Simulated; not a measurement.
# CH3NO2Zn: a few steps of dynamics

Aim: follow CH3NO2Zn for 30 steps at constant energy (700 K) and see how far bonds stretch and how energy moves between motion and potential.

The runs use an electronic-structure code, Gaussian basis; revPBE/def2-SVP with D3(BJ) with three-body dispersion.

**1. The relaxed structure**

The structure was relaxed beforehand with PBE0-D4 in a triple-zeta def2 set.

8 atoms, charge 0, spin multiplicity 1.

Atoms are counted from 1 here; the program's logs count them from 0.

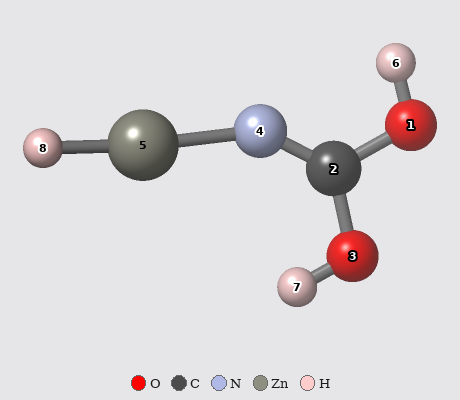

The geometry (oxygen red, carbon dark grey, nitrogen light blue, zinc grey, hydrogen pink); atoms are numbered from 1 in the order of the file.

**2. Dynamics**

in.yaml

```yaml
crystal:
  periodic: [false, false, false]
  atoms:
    - {symbol: O, position_ang: [0.465228, 2.010267, 0.306273]}
    - {symbol: C, position_ang: [0.445777, 0.687533, 0.075528]}
    - {symbol: O, position_ang: [1.724143, 0.311215, -0.122234]}
    - {symbol: N, position_ang: [-0.592233, -0.006985, 0.060240]}
    - {symbol: Zn, position_ang: [-1.291493, -1.645675, -0.157424]}
    - {symbol: H, position_ang: [-0.456206, 2.256042, 0.444604]}
    - {symbol: H, position_ang: [1.709986, -0.635622, -0.287472]}
    - {symbol: H, position_ang: [-2.005201, -2.976786, -0.319506]}
basis:
  gaussian: {orbitals: def2-SVP}
hamiltonian: {xc: {name: revPBE}, dispersion: d3bjatm}
md: {timestep: 2 fs, n_steps: 30, ensemble: nve, temperature: 700, initial_velocities: maxwell_boltzmann, seed: 307}
```

On the command line:

```
dft run in.yaml --threads 4 --pin off --events-out ev --progress --plain --max-ram 10444MiB
```

What it wrote (excerpt; [...] marks lines left out):

```text
Functional definition: revPBE
  name "revPBE"
  cite "Zhang & Yang, Phys. Rev. Lett. 80, 890 (1998) doi:10.1103/PhysRevLett.80.890"
  cite "Perdew, Burke & Ernzerhof, Phys. Rev. Lett. 77, 3865 (1996) doi:10.1103/PhysRevLett.77.3865"
[...]
1148 factors; their error is unknown
[...]
mean field -55072.13078290 eV, -2023.8634770407 hartree, gradient 8.0e-5 eV, S^2 0.000000; 0 other end points of the search recorded, 0 dependent functions left out
[...]
reference -55072.13083746 eV, -2023.8634790455 hartree; 31, 31 occupied and 71, 71 virtual orbitals, 1148 factors
md step     0: t =     0.00 fs  T =   700.0 K  F+E_penalty+E_count = -55072.49578451 eV  E_kin = 0.542892 eV  conserved = -55071.95289252 eV  (29 SCF iters)
[...]
md step     7: t =    14.00 fs  T =   225.7 K  F+E_penalty+E_count = -55072.05122855 eV  E_kin = 0.175072 eV  conserved = -55071.87615656 eV  (31 SCF iters, 5 dispersion substeps)
[...]
md step    14: t =    28.00 fs  T =   505.1 K  F+E_penalty+E_count = -55072.26372154 eV  E_kin = 0.391703 eV  conserved = -55071.87201812 eV  (30 SCF iters, 5 dispersion substeps)
[...]
md step    21: t =    42.00 fs  T =   541.8 K  F+E_penalty+E_count = -55072.27141636 eV  E_kin = 0.420182 eV  conserved = -55071.85123454 eV  (30 SCF iters, 5 dispersion substeps)
[...]
md step    28: t =    56.00 fs  T =   201.5 K  F+E_penalty+E_count = -55072.07948316 eV  E_kin = 0.156300 eV  conserved = -55071.92318344 eV  (31 SCF iters, 5 dispersion substeps)
[...]
md step    29: t =    58.00 fs  T =   128.2 K  F+E_penalty+E_count = -55072.01784853 eV  E_kin = 0.099456 eV  conserved = -55071.91839224 eV  (31 SCF iters, 5 dispersion substeps)
[...]
md step    30: t =    60.00 fs  T =   133.9 K  F+E_penalty+E_count = -55072.04907983 eV  E_kin = 0.103873 eV  conserved = -55071.94520697 eV  (30 SCF iters, 5 dispersion substeps)
Total energy: -55072.04913484 eV, -2023.8604765296 hartree
Atom 0 at     0.556172     2.065530     0.154721 Å, force    -0.576459    -1.190636    -0.183542 eV/Å
Atom 1 at     0.314401     0.704829     0.086394 Å, force     2.097260    -0.325173     1.142546 eV/Å
Atom 2 at     1.578613     0.161233    -0.094119 Å, force     0.134437    -0.764432    -1.666855 eV/Å
Atom 3 at    -0.712129     0.041061     0.423101 Å, force    -0.859833     0.327057    -0.833929 eV/Å
Atom 4 at    -1.223752    -1.641271    -0.193405 Å, force    -0.603474     0.409370     0.156009 eV/Å
Atom 5 at    -0.322583     2.384681     0.378693 Å, force    -0.775605     0.761756     0.310158 eV/Å
Atom 6 at     1.446355    -0.653415    -0.662256 Å, force     0.213007     0.803699     0.973952 eV/Å
Atom 7 at    -2.171049    -2.743601    -0.757562 Å, force     0.370668    -0.021640     0.101663 eV/Å
Dipole moment:    -0.126235    -0.265253    -0.190370 e Å
```

It took 14 s on 4 threads of AMD EPYC 9R45, shared host.

**3. The trajectory**

Every 2 steps, with energies from the start:

```csv
time (fs),T (K),potential (meV),conserved (meV),O1–H6 (Å)
0.0,700,0.0,0.00,0.964
4.0,617,98.4,33.79,1.014
8.0,459,206.8,19.79,0.977
12.0,316,351.2,53.03,1.012
16.0,304,347.7,40.37,0.988
20.0,329,357.1,69.26,1.011
24.0,424,274.4,60.60,0.996
28.0,505,232.1,80.87,1.013
32.0,528,217.0,83.48,1.014
36.0,520,195.9,56.54,0.995
40.0,585,165.5,76.44,1.021
44.0,569,126.4,24.70,0.972
48.0,476,221.0,47.64,1.010
52.0,331,295.7,9.31,0.969
56.0,202,416.3,29.71,1.015
60.0,134,446.7,7.69,0.961
```

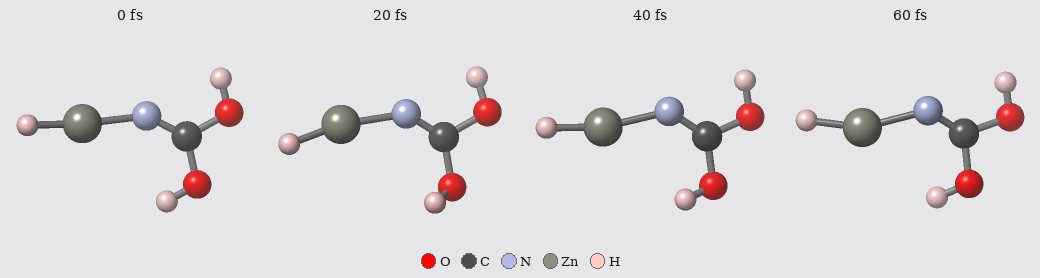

Four frames; sticks are those of the first frame.

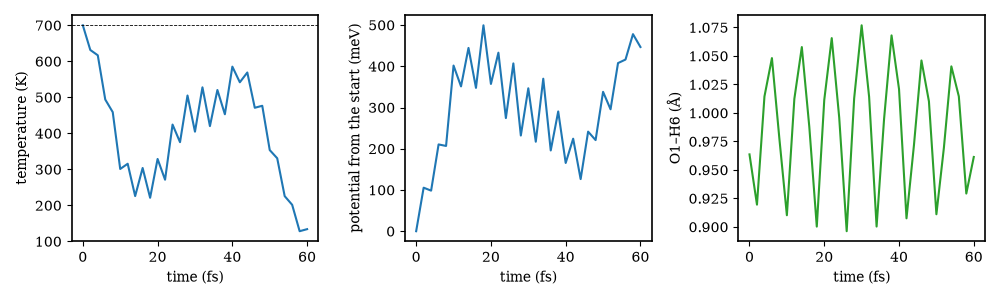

Temperature (the set value dashed), potential energy and the bond that swings most.

Positions (Å) and forces (eV/Å) at 60.0 fs:

```xyz
8

O     0.556    2.066    0.155   -0.576   -1.191   -0.184
C     0.314    0.705    0.086    2.097   -0.325    1.143
O     1.579    0.161   -0.094    0.134   -0.764   -1.667
N    -0.712    0.041    0.423   -0.860    0.327   -0.834
Zn   -1.224   -1.641   -0.193   -0.603    0.409    0.156
H    -0.323    2.385    0.379   -0.776    0.762    0.310
H     1.446   -0.653   -0.662    0.213    0.804    0.974
H    -2.171   -2.744   -0.758    0.371   -0.022    0.102
```

**4. Results**

| quantity | value |
| --- | --- |
| length | 30 steps of 2.0 fs |
| temperature, first and last frame | 700, 134 K |
| temperature, second half | mean 396 K, from 128 to 585 K |
| swing of the potential | 499 meV |
| largest change of the conserved energy | 155.28 meV |
| range of O1–H6 | 0.896 to 1.077 Å |

In words: The temperature starts at 700 K and ranges from 128 to 700 K; in so small a system it swings widely. The conserved energy moves by 155.28 meV, 31.1 % of the potential's swing: the step is long for the fastest motion. O1–H6 swings most, by 0.18 Å; no bond breaks. A run of 60 fs gives no averages.
